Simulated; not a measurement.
**GaGeH10NSi2: single points with varied inputs**

How do the results and run time of GaGeH10NSi2 respond when the settings are drawn wide?

Method: the settings change from run to run; program: unnamed code, Gaussian basis.

**1. The molecule**

An earlier PBE0-D4 in a triple-zeta def2 set relaxation fixed the geometry.

SMILES `[GaH2][NH][SiH2][SiH2][GeH3]`, 15 atoms, charge 0, spin multiplicity 1.

Atoms are counted from 1 here; the program's logs count them from 0.

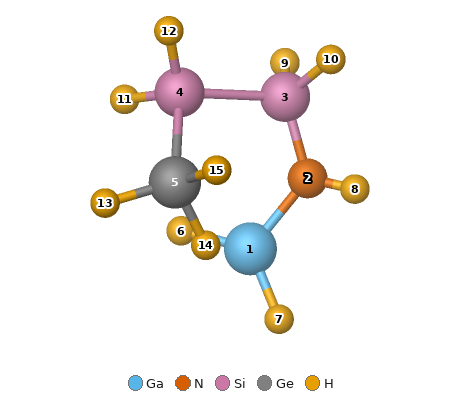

The structure; gallium blue, nitrogen orange, silicon pink, germanium grey, hydrogen amber; atoms are numbered from 1 in the order of the file.

**2. B3LYP/def2-mTZVP**

Set apart from the defaults: atoms shaken by 0.15 Å, D3(BJ) dispersion.

Contents of in.yaml:

```yaml
crystal:
  periodic: [false, false, false]
  atoms:
    - {symbol: Ga, position_ang: [-1.292863, -1.169835, 1.311895]}
    - {symbol: N, position_ang: [0.565531, -1.424822, 1.099821]}
    - {symbol: Si, position_ang: [1.459822, -1.174628, -0.002077]}
    - {symbol: Si, position_ang: [0.641975, 0.453352, -1.586824]}
    - {symbol: Ge, position_ang: [-0.505407, 2.149139, 0.014193]}
    - {symbol: H, position_ang: [-2.488676, -1.359572, -0.264943]}
    - {symbol: H, position_ang: [-2.062176, -1.099353, 2.673465]}
    - {symbol: H, position_ang: [0.891876, -1.277840, 1.947837]}
    - {symbol: H, position_ang: [1.684976, -2.417516, -1.136083]}
    - {symbol: H, position_ang: [2.922408, -0.289945, 0.022205]}
    - {symbol: H, position_ang: [-0.620711, -0.136701, -2.599824]}
    - {symbol: H, position_ang: [1.787985, 1.338442, -2.682139]}
    - {symbol: H, position_ang: [-1.738580, 2.655982, -0.735129]}
    - {symbol: H, position_ang: [-1.418361, 1.160113, 1.140795]}
    - {symbol: H, position_ang: [0.550086, 2.820861, 0.433343]}
basis:
  gaussian: {orbitals: def2-mTZVP}
hamiltonian: {xc: {name: B3LYP}, dispersion: d3bj}
output: {forces: true}
```

Command:

```
$ dft run in.yaml --threads 2 --pin off --events-out ev --progress --plain --max-ram 22528MiB --backend cpu
```

The program printed, cut to the lines that bear on the results:

```text
Functional definition: B3LYP
  name "B3LYP"
  cite "Stephens, Devlin, Chabalowski & Frisch, J. Phys. Chem. 98, 11623 (1994) doi:10.1021/j100096a001"
  cite "Becke, Phys. Rev. A 38, 3098 (1988) doi:10.1103/PhysRevA.38.3098"
  cite "Lee, Yang & Parr, Phys. Rev. B 37, 785 (1988) doi:10.1103/PhysRevB.37.785"
  cite "Vosko, Wilk & Nusair, Can. J. Phys. 58, 1200 (1980) doi:10.1139/p80-159"
[...]
1554 factors; integrals over basis functions are off by at most 9.6e-4 eV
[...]
mean field -126303.35973633 eV, -4641.5628588179 hartree, gradient 2.4e-5 eV, S^2 0.000000; 0 other end points of the search recorded, 0 dependent functions left out
[...]
reference -126303.36009372 eV, -4641.5628719518 hartree; 54, 54 occupied and 111, 111 virtual orbitals, 1554 factors
Total energy: -126304.25235434 eV, -4641.5956619247 hartree
Atom 0 at    -1.292863    -1.169835     1.311895 Å, force    -2.466563    -0.039725    -2.385968 eV/Å
Atom 1 at     0.565531    -1.424822     1.099821 Å, force   -10.706028    -2.669171     7.650826 eV/Å
Atom 2 at     1.459822    -1.174628    -0.002077 Å, force    11.130559     2.677277   -15.838645 eV/Å
Atom 3 at     0.641975     0.453352    -1.586824 Å, force    -1.143849     0.730461    -1.764564 eV/Å
Atom 4 at    -0.505407     2.149139     0.014193 Å, force    -5.002434    -5.628560    -2.773096 eV/Å
Atom 5 at    -2.488676    -1.359572    -0.264943 Å, force     1.766198     0.206978     1.933049 eV/Å
Atom 6 at    -2.062176    -1.099353     2.673465 Å, force     0.403411    -0.035259     0.163711 eV/Å
Atom 7 at     0.891876    -1.277840     1.947837 Å, force     1.958635     0.441824     5.420356 eV/Å
Atom 8 at     1.684976    -2.417516    -1.136083 Å, force    -0.007626     1.310114     1.798836 eV/Å
Atom 9 at     2.922408    -0.289945     0.022205 Å, force    -1.648249    -1.527324     0.830214 eV/Å
Atom 10 at    -0.620711    -0.136701    -2.599824 Å, force     1.756389     0.891927     1.282057 eV/Å
Atom 11 at     1.787985     1.338442    -2.682139 Å, force    -1.633569    -1.317977     1.728715 eV/Å
Atom 12 at    -1.738580     2.655982    -0.735129 Å, force     0.151830     0.637765     0.152369 eV/Å
Atom 13 at    -1.418361     1.160113     1.140795 Å, force     1.271994     0.843231    -0.683843 eV/Å
Atom 14 at     0.550086     2.820861     0.433343 Å, force     4.169302     3.478437     2.485983 eV/Å
Dipole moment:     0.072400     0.207923     0.828585 e Å
```

Run time: 6.5 s. Hardware: 2 threads of AMD EPYC 7R13, shared host.

Largest force 19.543 eV/Å, dipole 4.12 D.

**3. B3LYP5/def2-mTZVP**

This run has charge +1, multiplicity 2, a grid of angular degree 47.

Contents of in.yaml:

```yaml
crystal:
  periodic: [false, false, false]
  atoms:
    - {symbol: Ga, position_ang: [-1.319056, -1.175582, 1.167684]}
    - {symbol: N, position_ang: [0.520273, -1.369714, 1.119980]}
    - {symbol: Si, position_ang: [1.518310, -1.109818, -0.255481]}
    - {symbol: Si, position_ang: [0.457723, 0.513981, -1.586256]}
    - {symbol: Ge, position_ang: [-0.700534, 1.933828, -0.060869]}
    - {symbol: H, position_ang: [-2.016234, -1.241668, -0.231505]}
    - {symbol: H, position_ang: [-2.009443, -1.194922, 2.566420]}
    - {symbol: H, position_ang: [0.987547, -1.489917, 2.006397]}
    - {symbol: H, position_ang: [1.788752, -2.334375, -1.064968]}
    - {symbol: H, position_ang: [2.842645, -0.562590, 0.160090]}
    - {symbol: H, position_ang: [-0.526774, -0.034309, -2.557289]}
    - {symbol: H, position_ang: [1.431495, 1.357027, -2.335697]}
    - {symbol: H, position_ang: [-1.812308, 2.787974, -0.691072]}
    - {symbol: H, position_ang: [-1.418146, 1.076425, 1.034239]}
    - {symbol: H, position_ang: [0.255750, 2.843658, 0.728346]}
basis:
  gaussian: {orbitals: def2-mTZVP, final_grid: {core_spheres: 20, valence_spheres: 16, degree: 47}}
total_charge: 1
magnetization: {spin_polarized: true, initial_magnetization: 1}
hamiltonian: {xc: {name: B3LYP5}}
```

Same command.

The program printed, cut to the lines that bear on the results:

```text
Functional definition: B3LYP5
  name "B3LYP5"
  cite "Stephens, Devlin, Chabalowski & Frisch, J. Phys. Chem. 98, 11623 (1994) doi:10.1021/j100096a001"
  cite "Becke, Phys. Rev. A 38, 3098 (1988) doi:10.1103/PhysRevA.38.3098"
  cite "Lee, Yang & Parr, Phys. Rev. B 37, 785 (1988) doi:10.1103/PhysRevB.37.785"
  cite "Vosko, Wilk & Nusair, Can. J. Phys. 58, 1200 (1980) doi:10.1139/p80-159"
[...]
1552 factors; integrals over basis functions are off by at most 1.0e-3 eV
[...]
mean field -126289.24669921 eV, -4641.0442142700 hartree, gradient 2.5e-5 eV, S^2 0.758426; 5 other end points of the search recorded, 0 dependent functions left out
reference -126289.24705396 eV, -4641.0442273070 hartree; 54, 53 occupied and 111, 112 virtual orbitals, 1552 factors
Total energy: -126289.24705396 eV, -4641.0442273070 hartree
```

Wall time 24 s (2 threads of AMD EPYC 7R13, shared host); peak memory 0.93 GiB.

⟨S²⟩ 0.758.

**4. r2SCANh/cc-pVTZ**

Options: a grid of angular degree 11, finite nuclei, D4 dispersion.

in.yaml, as its differences from that of step 3:

```diff
@@ -19,5 +19,4 @@
 basis:
-  gaussian: {orbitals: def2-mTZVP, final_grid: {core_spheres: 20, valence_spheres: 16, degree: 47}}
-total_charge: 1
-magnetization: {spin_polarized: true, initial_magnetization: 1}
-hamiltonian: {xc: {name: B3LYP5}}
+  gaussian: {orbitals: cc-pVTZ, final_grid: {core_spheres: 5, valence_spheres: 4, degree: 11}, nuclear_model: gaussian}
+hamiltonian: {xc: {name: r2SCANh}, dispersion: d4}
+output: {forces: true}
```

Command:

```
$ dft run in.yaml --threads 2 --pin off --events-out ev --progress --plain --max-ram 22528MiB --backend cuda --devices 0, --max-vram 18GiB
```

The program printed, cut to the lines that bear on the results:

```text
Functional definition: r2SCANh
  name "r2SCANh"
  cite "Bursch, Neugebauer, Ehlert & Grimme, J. Chem. Phys. 156, 134105 (2022) doi:10.1063/5.0086040"
  cite "Furness, Kaplan, Ning, Perdew & Sun, J. Phys. Chem. Lett. 11, 8208 (2020) doi:10.1021/acs.jpclett.0c02405"
  cite "Furness, Kaplan, Ning, Perdew & Sun, J. Phys. Chem. Lett. 11, 9248 (2020) doi:10.1021/acs.jpclett.0c03077"
  parent r2scan
[...]
2093 factors; their error is unknown
[...]
mean field -126304.60648268 eV, -4641.6086759011 hartree, gradient 2.7e-5 eV, S^2 0.000000; 0 other end points of the search recorded, 0 dependent functions left out
[...]
reference -126304.60650274 eV, -4641.6086766387 hartree; 54, 54 occupied and 270, 270 virtual orbitals, 2093 factors
Total energy: -126304.73800262 eV, -4641.6135091701 hartree
Atom 0 at    -1.319056    -1.175582     1.167684 Å, force    -0.001681    -0.102254    -0.077906 eV/Å
[...]
Atom 5 at    -2.016234    -1.241668    -0.231505 Å, force     0.044902     0.023557     0.200253 eV/Å
Atom 6 at    -2.009443    -1.194922     2.566420 Å, force     0.076065     0.012338    -0.178309 eV/Å
Atom 7 at     0.987547    -1.489917     2.006397 Å, force     0.069743    -0.015133    -0.065259 eV/Å
Atom 8 at     1.788752    -2.334375    -1.064968 Å, force     0.002399    -0.024300     0.020414 eV/Å
Atom 9 at     2.842645    -0.562590     0.160090 Å, force     0.016679    -0.004750    -0.015874 eV/Å
Atom 10 at    -0.526774    -0.034309    -2.557289 Å, force     0.008118     0.019510    -0.036118 eV/Å
Atom 11 at     1.431495     1.357027    -2.335697 Å, force     0.012182    -0.026171    -0.029120 eV/Å
Atom 12 at    -1.812308     2.787974    -0.691072 Å, force     0.059325    -0.082162     0.067498 eV/Å
Atom 13 at    -1.418146     1.076425     1.034239 Å, force     0.062510     0.034982    -0.085228 eV/Å
Atom 14 at     0.255750     2.843658     0.728346 Å, force    -0.138367    -0.081510    -0.072831 eV/Å
Dipole moment:     0.064033     0.084474     0.109355 e Å
```

Wall time 3.8 s (1 × H100 (card shared with other runs) with 2 threads of AMD EPYC 7R13, shared host); peak host memory 1 GiB.

Largest force 0.392 eV/Å, dipole 0.73 D.

**5. r2SCAN/def2-SVP**

This run has the search for lower states set to off.

in.yaml, as its differences from that of step 4:

```diff
@@ -19,4 +19,4 @@
 basis:
-  gaussian: {orbitals: cc-pVTZ, final_grid: {core_spheres: 5, valence_spheres: 4, degree: 11}, nuclear_model: gaussian}
-hamiltonian: {xc: {name: r2SCANh}, dispersion: d4}
-output: {forces: true}
+  gaussian: {orbitals: def2-SVP}
+hamiltonian: {xc: {name: r2SCAN}}
+scf: {lower_state_search: off}
```

Command:

```
$ dft run in.yaml --threads 2 --pin off --events-out ev --progress --plain --max-ram 22528MiB --backend cpu
```

The program printed, cut to the lines that bear on the results:

```text
Functional definition: r2SCAN
  name "r2SCAN"
  cite "Furness, Kaplan, Ning, Perdew & Sun, J. Phys. Chem. Lett. 11, 8208 (2020) doi:10.1021/acs.jpclett.0c02405"
  cite "Furness, Kaplan, Ning, Perdew & Sun, J. Phys. Chem. Lett. 11, 9248 (2020) doi:10.1021/acs.jpclett.0c03077"
  parent r2scan
[...]
1850 factors; their error is unknown
[...]
mean field -126282.61009926 eV, -4640.8003237202 hartree, gradient 6.6e-6 eV, S^2 0.000000; 0 other end points of the search recorded, 0 dependent functions left out
reference -126282.61011425 eV, -4640.8003242713 hartree; 54, 54 occupied and 110, 110 virtual orbitals, 1850 factors
Total energy: -126282.61011425 eV, -4640.8003242713 hartree
Checks for a lower state left out: stability, starts, cluster_reference, orbital_swaps, neighbouring_geometries, increment
```

Wall time 3.5 s (2 threads of AMD EPYC 7R13, shared host).

**6. B3LYP/pcseg-2**

This run has charge +1, multiplicity 2, restricted open-shell orbitals, atoms shaken by 0.15 Å, D3(BJ) dispersion.

Contents of in.yaml:

```yaml
crystal:
  periodic: [false, false, false]
  atoms:
    - {symbol: Ga, position_ang: [-1.151167, -1.145347, 1.219188]}
    - {symbol: N, position_ang: [0.716853, -1.529831, 1.028272]}
    - {symbol: Si, position_ang: [1.532577, -1.064673, -0.163653]}
    - {symbol: Si, position_ang: [0.462901, 0.562571, -1.559401]}
    - {symbol: Ge, position_ang: [-0.450529, 1.874977, -0.057699]}
    - {symbol: H, position_ang: [-2.199902, -1.392829, -0.057991]}
    - {symbol: H, position_ang: [-1.845827, -1.309694, 2.584359]}
    - {symbol: H, position_ang: [1.024932, -1.422510, 2.098116]}
    - {symbol: H, position_ang: [1.974777, -2.456980, -0.933774]}
    - {symbol: H, position_ang: [2.807284, -0.513821, 0.422789]}
    - {symbol: H, position_ang: [-0.591529, -0.222080, -2.636791]}
    - {symbol: H, position_ang: [1.600130, 1.680105, -2.329049]}
    - {symbol: H, position_ang: [-1.842020, 2.956442, -0.867689]}
    - {symbol: H, position_ang: [-1.583974, 0.862602, 1.097187]}
    - {symbol: H, position_ang: [0.090813, 2.899071, 0.882811]}
basis:
  gaussian: {orbitals: pcseg-2}
total_charge: 1
magnetization: {spin_polarized: false, initial_magnetization: 1}
hamiltonian: {xc: {name: B3LYP}, dispersion: d3bj}
```

Command:

```
$ dft run in.yaml --threads 2 --pin off --events-out ev --progress --plain --max-ram 22528MiB --backend cuda --devices 0, --max-vram 18GiB
```

The program printed, cut to the lines that bear on the results:

```text
Functional definition: B3LYP
  name "B3LYP"
  cite "Stephens, Devlin, Chabalowski & Frisch, J. Phys. Chem. 98, 11623 (1994) doi:10.1021/j100096a001"
  cite "Becke, Phys. Rev. A 38, 3098 (1988) doi:10.1103/PhysRevA.38.3098"
  cite "Lee, Yang & Parr, Phys. Rev. B 37, 785 (1988) doi:10.1103/PhysRevB.37.785"
  cite "Vosko, Wilk & Nusair, Can. J. Phys. 58, 1200 (1980) doi:10.1139/p80-159"
[...]
2015 factors; their error is unknown
[...]
mean field -126300.13668795 eV, -4641.4444139748 hartree, gradient 9.7e-6 eV, S^2 0.750000; 10 other end points of the search recorded, 0 dependent functions left out
reference -126300.13710581 eV, -4641.4444293308 hartree; 54, 53 occupied and 270, 271 virtual orbitals, 2015 factors
Total energy: -126301.06005426 eV, -4641.4783470608 hartree
```

Wall time 14 s (1 × H100 (card shared with other runs) with 2 threads of AMD EPYC 7R13, shared host); peak host memory 0.98 GiB.

[end of part 1 of 2]
